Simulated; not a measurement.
**SiPO (doublet): inputs that go wrong**

3 inputs are run for SiPO (doublet) as typed; the log has to tell whether the result can be used and what must change.

The runs use an electronic-structure code, Gaussian basis; the settings change from run to run.

35 further runs of the same task are left out: 11 for a known fault of the program, 11 that didn't finish, 13 set aside as unsound or not needed. Runs told in other sessions of the task aren't counted.

## Step 1: The geometry

The geometry is a PBE0/def2-TZVP stationary point (not a proven minimum) of the parent state, kept for this charge and spin.

3 atoms, charge 0, spin multiplicity 2.

Atoms are counted from 1 here; the program's logs count them from 0.

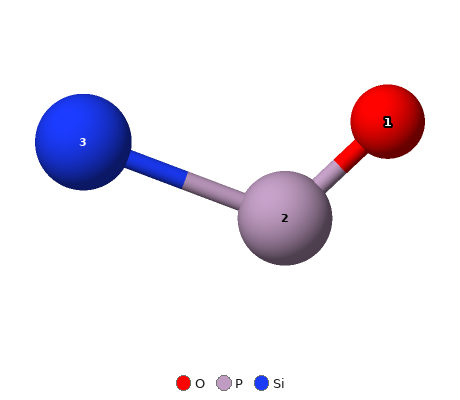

The geometry (oxygen red, phosphorus pink, silicon blue); atoms are numbered from 1 in the order of the file.

As a file:

```xyz
3
charge 0, multiplicity 2
O     0.0000   -0.6220    1.6032
P     0.0000    0.4735    0.6015
Si    0.0000   -0.1679   -1.5766
```

## Step 2: Try 1

Input file in.yaml:

```yaml
crystal:
  periodic: [false, false, false]
  atoms:
    - {symbol: O, position_ang: [0.000000, -0.621986, 1.603231]}
    - {symbol: P, position_ang: [0.000000, 0.473546, 0.601473]}
    - {symbol: Si, position_ang: [0.000000, -0.167920, -1.576637]}
basis:
  gaussian: {orbitals: STO-3G}
magnetization: {spin_polarized: false, initial_magnetization: 2}
correlation: {method: ccsdt, electrons: all, diis_vectors: 12}
output: {forces: true}
```

Run with:

```
dft run in.yaml --threads 1 --pin off --events-out ev --progress --plain --max-ram 2393MiB
```

The program printed:

```text
Error: a molecule whose nuclei and cores have a total charge of 37 cannot have a net charge of 0 together with 2 unpaired electrons
```

Run time: 0.03 s. Hardware: 1 thread of Arm Neoverse V1, shared host.

**Diagnosis.** The run was refused. The number of unpaired electrons doesn't fit the electron count. Fix: make charge and initial_magnetization agree.

## Step 3: Try 2

Input file in.yaml:

```yaml
crystal:
  periodic: [false, false, false]
  atoms:
    - {symbol: O, position_ang: [0.000000, -0.329155, 0.848430]}
    - {symbol: P, position_ang: [0.000000, 0.250601, 0.318300]}
    - {symbol: Si, position_ang: [0.000000, -0.088863, -0.834356]}
basis:
  gaussian: {orbitals: 6-31G}
magnetization: {spin_polarized: false, initial_magnetization: 1}
correlation: {active_space: {ras: {orbitals: [7, 1, 16], electrons: 15, max_holes: 2, max_particles: 2}, fixed_orbitals: true}}
accuracy: high
scf: {lower_state_search: light}
```

Same command.

The program printed:

```text
Functional definition: HF
  name "HF"
  cite "Fock, Z. Phys. 61, 126 (1930) doi:10.1007/BF01340294"
  parent pbe
  exchange = exact_x
  correlation = 0
729 factors; integrals over basis functions are off by at most 3.5e-9 eV
mean field evaluation 1: about -19027.2914 eV, gradient 5.8e1 eV
mean field evaluation 2: about -19028.1667 eV, gradient 5.6e1 eV
mean field evaluation 4: about -19034.3630 eV, gradient 4.4e0 eV
mean field evaluation 8: about -19034.5001 eV, gradient 1.4e-1 eV
mean field evaluation 16: about -19034.5005 eV, gradient 1.0e-7 eV
mean field -19034.50049991 eV, -699.5049913237 hartree, gradient 1.9e-8 eV, S^2 0.750000; 1 other end points of the search recorded, 0 dependent functions left out
reference -19034.50049991 eV, -699.5049913237 hartree; 19, 18 occupied and 16, 17 virtual orbitals, 729 factors
state -19039.37694054 eV, -699.6841972118 hartree
Total energy: -19039.37694054 eV, -699.6841972118 hartree
```

It took 1.9 s on 1 thread of Arm Neoverse V1, shared host.

Diagnosis: The run converged, which proves nothing about the input. The coordinates are scaled by the bohr-ångström factor. The shortest distance is 0.79 Å, against 1.48 Å in the geometry of step 1. Its energy belongs to another geometry. Fix: restore the coordinates in ångström.

## Step 4: Try 3

Input file in.yaml:

```yaml
crystal:
  periodic: [false, false, false]
  atoms:
    - {symbol: O, position_ang: [0.000000, -0.621986, 1.603231]}
    - {symbol: P, position_ang: [0.000000, 0.473546, 0.601473]}
    - {symbol: Si, position_ang: [0.000000, -0.167920, -1.576637]}
basis:
  gaussian: {orbitals: cc-pVDZ}
correlation: {active_space: {window: {electrons: 3, orbitals: 3}}}
magnetization: {spin_polarized: true, initial_magnetization: 1}
```

Same command.

The program printed:

```text
Error: invalid value for `correlation.active_space`: it starts from restricted Hartree–Fock orbitals; set hamiltonian.xc: hf without magnetization.spin_polarized
```

It took 0.03 s on 1 thread of Arm Neoverse V1, shared host.

Diagnosis: The run was refused. An active space is asked on unrestricted orbitals. Fix: drop spin_polarized: true.

## Step 5: Summary

| try | level | ended | cause | time |
| --- | --- | --- | --- | --- |
| 1 | CCSDT on ROHF/STO-3G | refused | the number of unpaired electrons doesn't fit the electron count | 0.03 s |
| 2 | CISD/6-31G | converged | the coordinates are scaled by the bohr-ångström factor | 1.9 s |
| 3 | CASSCF(3,3)/cc-pVDZ | refused | an active space is asked on unrestricted orbitals | 0.03 s |

2 refused, 1 converged. The input that converges on a wrong geometry or spin is the dangerous one: no error points at it, so geometry and ⟨S²⟩ have to be checked.
